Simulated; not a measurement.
**LiH: energies, forces and stress near the listed structure**

A set of self-consistent runs on LiH under random distortions, further strains and shifts, swapped elements, distortions that keep the symmetry, to map its energy surface near the listed cell.

Program: an electronic-structure code. Level of theory: DFT PBE, scalar-relativistic, plane waves, PAW. These are calculated values, not measurements.

2 further runs of the same task are left out: 1 that didn't finish, 1 set aside as unsound or not needed.

### Step 1. The system as given

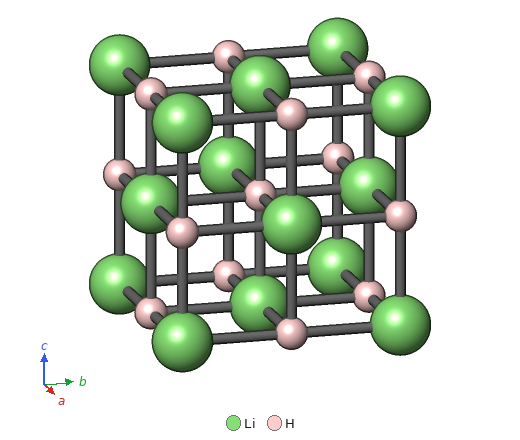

Start, viewed slightly off an axis; lithium green, hydrogen pink. Atoms on the faces are drawn again on the opposite ones. The cell drawn here is the conventional one.

As a file:

```
Li H
1.0
     0.00000    2.03250    2.03250
     2.03250    0.00000    2.03250
     2.03250    2.03250    0.00000
Li H
1 1
Cartesian
  0.0000 0.0000 0.0000
  2.0325 2.0325 2.0325
```

The structure comes from the Crystallography Open Database.

### Step 2. A distortion that keeps the symmetry

The change: strain xx, yy, zz, yz, xz, xy = +4.0, +4.0, +4.0, +0.0, +0.0, +0.0 %.

input.yaml

```yaml
crystal:
  lattice:
    - [0.0, 2.114511375, 2.114511375]
    - [2.114511375, 0.0, 2.114511375]
    - [2.114511375, 2.114511375, 0.0]
  atoms:
    - { symbol: Li, position: [0.0, 0.0, 0.0] }
    - { symbol: H, position: [0.5, 0.5, 0.5] }
basis:
  ecutwfc: 420
kpoints:
  mp_grid: { grid: [10, 10, 10] }
hamiltonian:
  xc: pbe
scf:
  occupations: { method: gaussian, width: 0.02 }
output:
  forces: true
  stress: true
  eigenvalues: true
```

Command:

```console
dft run input.yaml --threads 1 --pin off --max-ram 1331MiB --backend cpu --events-out ev --progress --plain --runs-dir out
```

What it wrote (excerpt; [...] marks lines left out):

```text
Warning: RAYON_NUM_THREADS=1 ignored (pool sized by the plan → 1); use --threads N
[...]
Pseudopotentials: kind: paw
Pseudopotential: Li, paw, valence charge 3, recommended cutoff 420 eV (normal), Li.paw
Pseudopotential: H, paw, valence charge 1, recommended cutoff 420 eV (normal), H.paw
Functional definition: PBE
[...]
Crystal: 2 atoms, lattice volume = 18.909 Å³
Basis set: ecut = 420 eV, 339 PW (Γ), exchange–correlation on 40×40×40 points (8 copies of the dense FFT grid, shifted against one another)
Bands: 6, of which v1, the nominal top of the filled ones, is band 2 counted from 1 (1 counted from 0)
Symmetry: 48 space group operations
Space group: Fm-3m (ITA 225), of the structure as read, at distance tolerance 2.7e-5 Å
k-points: 47 of 1000
[...]
SCF iter   1: F=—  HF=-221.347297 eV  |F-HF|=—  |Δ(HF+E_count)|=         —  Δρ=8.15e-4  dr2=6.78e-5  ethr=1.77e-3  ⟨swp⟩=5.2  Hψ=2295  notcnv=0
[...]
SCF iter   6: F=-221.347279 eV  HF=-221.347279 eV  |F-HF|=9.89e-12  |Δ(HF+E_count)|=   7.18e-9  Δρ=2.88e-7  dr2=1.31e-11  ethr=4.53e-10  ⟨swp⟩=1.7  Hψ=774  notcnv=0
[...]
SCF converged after 6 iterations
Free energy (F): -221.347279 eV
[...]
E sigma→0 (E₀):  -221.347279 eV
Fermi energy:    1.489883 eV
[...]
--- Forces (eV/Å), atoms counted from 1 ---
  atom   1  Li    -0.00000000     0.00000000     0.00000000
  atom   2  H      0.00000000    -0.00000000    -0.00000000
[...]
--- Stress (GPa, compression-positive) ---
       -4.489867      -0.000000      -0.000000
       -0.000000      -4.489867       0.000000
        0.000000       0.000000      -4.489867
  P = ⅓ Tr σ = -4.4899 GPa (-44.899 kbar)
--- Band table (eV; the first three rows and the last of 47) ---
  k-point 0: bands = ["-44.5162", "-4.8994", "14.0824", "16.2612", "16.2612", "16.2612"]
[...]
```

Run time: 4.2 s. Hardware: 1 thread of an x86-64 CPU, shared host; peak memory 0.27 GiB.

### Step 3. Changed: dispersion d3bjatm, occupations.method cold, occupations.width 0.005

input.yaml: that of step 2 with these lines changed.

```diff
@@ -14,7 +14,8 @@
   xc: pbe
+  dispersion: d3bjatm
 scf:
-  occupations: { method: gaussian, width: 0.02 }
+  occupations: { method: cold, width: 0.005 }
 output:
   forces: true
+  eigenvalues: true
   stress: true
-  eigenvalues: true
```

Command:

```console
dft run input.yaml --threads 1 --pin off --max-ram 1331MiB --backend cpu --events-out ev --progress --plain --runs-dir out
```

What it wrote (excerpt; [...] marks lines left out):

```text
Warning: RAYON_NUM_THREADS=1 ignored (pool sized by the plan → 1); use --threads N
[...]
[... 4 set-up lines as earlier in the session ...]
[...]
Crystal: 2 atoms, lattice volume = 18.909 Å³
Basis set: ecut = 420 eV, 339 PW (Γ), exchange–correlation on 40×40×40 points (8 copies of the dense FFT grid, shifted against one another)
Bands: 6, of which v1, the nominal top of the filled ones, is band 2 counted from 1 (1 counted from 0)
[... 2 set-up lines as earlier in the session ...]
k-points: 47 of 1000
[...]
SCF iter   1: F=—  HF=-221.613381 eV  |F-HF|=—  |Δ(HF+E_count)|=         —  Δρ=8.15e-4  dr2=6.78e-5  ethr=1.77e-3  ⟨swp⟩=5.2  Hψ=2305  notcnv=0
[...]
Free energy (F): -221.613363 eV
[...]
E sigma→0 (E₀):  -221.613363 eV
Fermi energy:    1.493517 eV
Step filling:    the computed levels leave a gap of 3.0820 eV = 616.4 smearing widths at the electron count; against every level under it full and every level over it empty, smearing changes F+E_penalty+E_count by +0.00e0 meV and its σ→0 estimate by +0.00e0 meV
[...]
--- Forces (eV/Å), atoms counted from 1 ---
  atom   1  Li    -0.00000000     0.00000000     0.00000000
  atom   2  H      0.00000000    -0.00000000    -0.00000000
[...]
--- Stress (GPa, compression-positive) ---
       -6.644350       0.000000      -0.000000
        0.000000      -6.644350      -0.000000
        0.000000      -0.000000      -6.644350
  P = ⅓ Tr σ = -6.6444 GPa (-66.444 kbar)
--- Band table (eV; the first three rows and the last of 47) ---
  k-point 0: bands = ["-44.5164", "-4.8993", "14.0826", "16.2612", "16.2612", "16.2612"]
[...]
```

It took 4 s on 1 thread of an x86-64 CPU, shared host; peak memory 0.27 GiB.

| run | ending | energy change | pressure (GPa) | gap (eV) | force (eV/Å) | cycles | time |
| --- | --- | --- | --- | --- | --- | --- | --- |
| step 2 | converged | 0 | -4.5 | 3.08 | 0.00 | 6 | 4.2 s |
| variant | converged | -133.0 meV/atom (σ→0) (offset of the dispersion model) | -6.6 | 3.08 | 0.00 | 5 | 4 s |

Changing the dispersion term and smearing moves the energy by -133.0 meV/atom (σ→0 values), and the pressure goes from -4.5 to -6.6 GPa. Cost: 5 SCF cycles against 6.

### Step 4. Substitution of an element, cell strained: Li → Na, first probe

Against the listed cell: Na takes all sites of Li, and lengths are scaled by 1.143 as a first guess of the size; strain xx, yy, zz, yz, xz, xy = -2.5, -2.5, -2.5, +0.0, +0.0, +0.0 %.

input.yaml

```yaml
crystal:
  lattice:
    - [0.0, 2.2651800631, 2.2651800631]
    - [2.2651800631, 0.0, 2.2651800631]
    - [2.2651800631, 2.2651800631, 0.0]
  atoms:
    - { symbol: Na, position: [0.0, 0.0, 0.0] }
    - { symbol: H, position: [0.5, 0.5, 0.5] }
basis:
  ecutwfc: 420
kpoints:
  mp_grid: { grid: [8, 8, 8] }
hamiltonian:
  xc: pbe
scf:
  occupations: { method: gaussian, width: 0.1 }
output:
  forces: true
  stress: true
  eigenvalues: true
```

Command:

```console
dft run input.yaml --threads 1 --pin off --max-ram 1331MiB --backend cpu --events-out ev --progress --plain --runs-dir out
```

What it wrote (excerpt; [...] marks lines left out):

```text
Warning: RAYON_NUM_THREADS=1 ignored (pool sized by the plan → 1); use --threads N
[...]
[... 1 set-up line as earlier in the session ...]
Pseudopotential: Na, paw, valence charge 9, recommended cutoff 420 eV (normal), Na.paw
[... 2 set-up lines as earlier in the session ...]
[...]
Crystal: 2 atoms, lattice volume = 23.245 Å³
Basis set: ecut = 420 eV, 459 PW (Γ), exchange–correlation on 48×48×48 points (8 copies of the dense FFT grid, shifted against one another)
Bands: 9, of which v1, the nominal top of the filled ones, is band 5 counted from 1 (4 counted from 0)
[... 1 set-up line as earlier in the session ...]
Space group: Fm-3m (ITA 225), of the structure as read, at distance tolerance 2.9e-5 Å
k-points: 29 of 512
[...]
SCF iter   1: F=—  HF=-1502.595052 eV  |F-HF|=—  |Δ(HF+E_count)|=         —  Δρ=7.32e-4  dr2=5.40e-5  ethr=1.77e-3  ⟨swp⟩=5.0  Hψ=1685  notcnv=0
[...]
SCF iter   6: F=-1502.595040 eV  HF=-1502.595040 eV  |F-HF|=2.00e-10  |Δ(HF+E_count)|=   5.00e-8  Δρ=1.49e-6  dr2=2.65e-10  ethr=1.00e-9  ⟨swp⟩=4.0  Hψ=699  notcnv=0
[...]
SCF converged after 6 iterations
Free energy (F): -1502.595040 eV
[...]
E sigma→0 (E₀):  -1502.595040 eV
Fermi energy:    3.982388 eV
[...]
--- Forces (eV/Å), atoms counted from 1 ---
  atom   1  Na    -0.00000000     0.00000000     0.00000000
  atom   2  H      0.00000000    -0.00000000     0.00000000
[...]
--- Stress (GPa, compression-positive) ---
        6.447610      -0.000000      -0.000000
       -0.000000       6.447610       0.000000
        0.000000      -0.000000       6.447610
  P = ⅓ Tr σ = 6.4476 GPa (64.476 kbar)
--- Band table (eV; the first three rows and the last of 29) ---
  k-point 0: bands = ["-48.0236", "-19.8707", "-19.8707", "-19.8707", "-2.2450", "14.1902", "19.0284", "19.0284", "19.0284"]
[...]
```

It took 3.4 s on 1 thread of an x86-64 CPU, shared host; peak memory 0.27 GiB.

### Step 5. One element swapped, cell strained: Li → Na

input.yaml: that of step 4 with these lines changed.

```diff
@@ -11,3 +11,3 @@
 kpoints:
-  mp_grid: { grid: [8, 8, 8] }
+  mp_grid: { grid: [10, 10, 10] }
 hamiltonian:
@@ -15,3 +15,3 @@
 scf:
-  occupations: { method: gaussian, width: 0.1 }
+  occupations: { method: gaussian, width: 0.02 }
 output:
```

Command:

```console
dft run input.yaml --threads 1 --pin off --max-ram 1331MiB --backend cpu --events-out ev --progress --plain --runs-dir out
```

What it wrote (excerpt; [...] marks lines left out):

```text
Warning: RAYON_NUM_THREADS=1 ignored (pool sized by the plan → 1); use --threads N
[...]
[... 4 set-up lines as earlier in the session ...]
[...]
Crystal: 2 atoms, lattice volume = 23.245 Å³
Basis set: ecut = 420 eV, 459 PW (Γ), exchange–correlation on 48×48×48 points (8 copies of the dense FFT grid, shifted against one another)
Bands: 9, of which v1, the nominal top of the filled ones, is band 5 counted from 1 (4 counted from 0)
[... 2 set-up lines as earlier in the session ...]
k-points: 47 of 1000
[...]
SCF iter   1: F=—  HF=-1502.595026 eV  |F-HF|=—  |Δ(HF+E_count)|=         —  Δρ=7.27e-4  dr2=5.47e-5  ethr=1.77e-3  ⟨swp⟩=6.0  Hψ=2896  notcnv=0
[...]
SCF iter   6: F=-1502.595042 eV  HF=-1502.595042 eV  |F-HF|=5.82e-11  |Δ(HF+E_count)|=   4.08e-8  Δρ=1.05e-6  dr2=1.32e-10  ethr=1.00e-9  ⟨swp⟩=4.0  Hψ=1127  notcnv=0
[...]
SCF converged after 6 iterations
Free energy (F): -1502.595042 eV
[...]
E sigma→0 (E₀):  -1502.595042 eV
Fermi energy:    3.970652 eV
[...]
--- Forces (eV/Å), atoms counted from 1 ---
  atom   1  Na    -0.00000000     0.00000000    -0.00000000
  atom   2  H      0.00000000    -0.00000000    -0.00000000
[...]
--- Stress (GPa, compression-positive) ---
        6.447466      -0.000000       0.000000
       -0.000000       6.447466       0.000000
        0.000000       0.000000       6.447466
  P = ⅓ Tr σ = 6.4475 GPa (64.475 kbar)
--- Band table (eV; the first three rows and the last of 47) ---
  k-point 0: bands = ["-48.0236", "-19.8707", "-19.8707", "-19.8707", "-2.2450", "14.1902", "19.0284", "19.0284", "19.0284"]
[...]
```

Run time: 3.3 s. Hardware: 1 thread of an x86-64 CPU, shared host; peak memory 0.28 GiB.

### Step 6. A change within the space group

The change: strain xx, yy, zz, yz, xz, xy = +2.8, +2.8, +2.8, +0.0, +0.0, +0.0 %.

input.yaml

```yaml
crystal:
  lattice:
    - [0.0, 2.089796175, 2.089796175]
    - [2.089796175, 0.0, 2.089796175]
    - [2.089796175, 2.089796175, 0.0]
  atoms:
    - { symbol: Li, position: [0.0, 0.0, 0.0] }
    - { symbol: H, position: [0.5, 0.5, 0.5] }
basis:
  ecutwfc: 420
kpoints:
  mp_grid: { grid: [10, 10, 10] }
hamiltonian:
  xc: pbe
scf:
  occupations: { method: gaussian, width: 0.02 }
output:
  forces: true
  stress: true
  eigenvalues: true
```

Command:

```console
dft run input.yaml --threads 1 --pin off --max-ram 1331MiB --backend cpu --events-out ev --progress --plain --runs-dir out
```

What it wrote (excerpt; [...] marks lines left out):

```text
Warning: RAYON_NUM_THREADS=1 ignored (pool sized by the plan → 1); use --threads N
[...]
[... 4 set-up lines as earlier in the session ...]
[...]
Crystal: 2 atoms, lattice volume = 18.253 Å³
Basis set: ecut = 420 eV, 339 PW (Γ), exchange–correlation on 40×40×40 points (8 copies of the dense FFT grid, shifted against one another)
Bands: 6, of which v1, the nominal top of the filled ones, is band 2 counted from 1 (1 counted from 0)
[... 1 set-up line as earlier in the session ...]
Space group: Fm-3m (ITA 225), of the structure as read, at distance tolerance 2.6e-5 Å
k-points: 47 of 1000
[...]
SCF iter   1: F=—  HF=-221.364151 eV  |F-HF|=—  |Δ(HF+E_count)|=         —  Δρ=8.66e-4  dr2=7.30e-5  ethr=1.77e-3  ⟨swp⟩=5.1  Hψ=2289  notcnv=0
[...]
SCF iter   6: F=-221.364147 eV  HF=-221.364147 eV  |F-HF|=3.27e-12  |Δ(HF+E_count)|=  2.34e-11  Δρ=1.91e-7  dr2=7.45e-12  ethr=8.35e-12  ⟨swp⟩=1.0  Hψ=799  notcnv=0
[...]
SCF converged after 6 iterations
Free energy (F): -221.364147 eV
[...]
E sigma→0 (E₀):  -221.364147 eV
Fermi energy:    1.642456 eV
[...]
--- Forces (eV/Å), atoms counted from 1 ---
  atom   1  Li    -0.00000000     0.00000000     0.00000000
  atom   2  H      0.00000000    -0.00000000     0.00000000
[...]
--- Stress (GPa, compression-positive) ---
       -3.725289      -0.000000      -0.000000
        0.000000      -3.725289      -0.000000
       -0.000000      -0.000000      -3.725289
  P = ⅓ Tr σ = -3.7253 GPa (-37.253 kbar)
--- Band table (eV; the first three rows and the last of 47) ---
  k-point 0: bands = ["-44.3047", "-4.8651", "14.6534", "16.7555", "16.7555", "16.7555"]
[...]
```

Run time: 3.8 s. Hardware: 1 thread of an x86-64 CPU, shared host; peak memory 0.27 GiB.

### Step 7. Changing settings: ecutwfc 200 eV

input.yaml: that of step 6 with these lines changed.

```diff
@@ -9,3 +9,3 @@
 basis:
-  ecutwfc: 420
+  ecutwfc: "200 eV"
 kpoints:
@@ -18,3 +18,3 @@
   forces: true
+  eigenvalues: true
   stress: true
-  eigenvalues: true
```

Command:

```console
dft run input.yaml --threads 1 --pin off --max-ram 1331MiB --backend cpu --events-out ev --progress --plain --runs-dir out
```

What it wrote (excerpt; [...] marks lines left out):

```text
Warning: basis.ecutwfc = 200 eV is below the records' recommended 420 eV, and the density's cutoff is lower with it unless basis.ecutrho_ratio is high enough to keep the records' density cutoff: compare with a run at a higher cutoff
Warning: RAYON_NUM_THREADS=1 ignored (pool sized by the plan → 1); use --threads N
[...]
[... 4 set-up lines as earlier in the session ...]
[...]
Crystal: 2 atoms, lattice volume = 18.253 Å³
Basis set: ecut = 200 eV, 113 PW (Γ), exchange–correlation on 30×30×30 points (8 copies of the dense FFT grid, shifted against one another)
Bands: 6, of which v1, the nominal top of the filled ones, is band 2 counted from 1 (1 counted from 0)
[... 2 set-up lines as earlier in the session ...]
k-points: 47 of 1000
[...]
SCF iter   1: F=—  HF=-220.965890 eV  |F-HF|=—  |Δ(HF+E_count)|=         —  Δρ=1.12e-2  dr2=4.90e-3  ethr=1.77e-3  ⟨swp⟩=3.4  Hψ=2156  notcnv=0
[...]
SCF iter   6: F=-220.964612 eV  HF=-220.964612 eV  |F-HF|=7.11e-13  |Δ(HF+E_count)|=  4.04e-10  Δρ=1.96e-7  dr2=7.23e-12  ethr=4.34e-12  ⟨swp⟩=1.0  Hψ=792  notcnv=0
[...]
SCF converged after 6 iterations
Free energy (F): -220.964612 eV
[...]
E sigma→0 (E₀):  -220.964612 eV
Fermi energy:    1.665115 eV
[...]
--- Forces (eV/Å), atoms counted from 1 ---
  atom   1  Li    -0.00000000     0.00000000     0.00000000
  atom   2  H      0.00000000    -0.00000000     0.00000000
[...]
--- Stress (GPa, compression-positive) ---
       -3.808740       0.000000       0.000000
        0.000000      -3.808740       0.000000
        0.000000       0.000000      -3.808740
  P = ⅓ Tr σ = -3.8087 GPa (-38.087 kbar)
--- Band table (eV; the first three rows and the last of 47) ---
  k-point 0: bands = ["-44.6044", "-4.8396", "14.8809", "16.7768", "16.7768", "16.7768"]
[...]
```

Wall time 2.2 s (1 thread of an x86-64 CPU, shared host); peak memory 0.25 GiB.

| run | ending | energy change | pressure (GPa) | gap (eV) | force (eV/Å) | cycles | time |
| --- | --- | --- | --- | --- | --- | --- | --- |
| step 6 | converged | 0 | -3.7 | 3.06 | 0.00 | 6 | 3.8 s |
| variant | converged | +199.8 meV/atom | -3.8 | 3.01 | 0.00 | 6 | 2.2 s |

Changing the cutoff moves the energy by +199.8 meV/atom, and the gap on the mesh goes from 3.06 to 3.01 eV. The lower cutoff gives the higher energy: the smaller basis describes the state less well. The log warns that the cutoff is under what these potentials recommend, so the shift is basis error. Cost: 2.2 s against 3.8 s. These settings are too coarse to quote as the system's properties.

(Continued in part 2 of 2.)
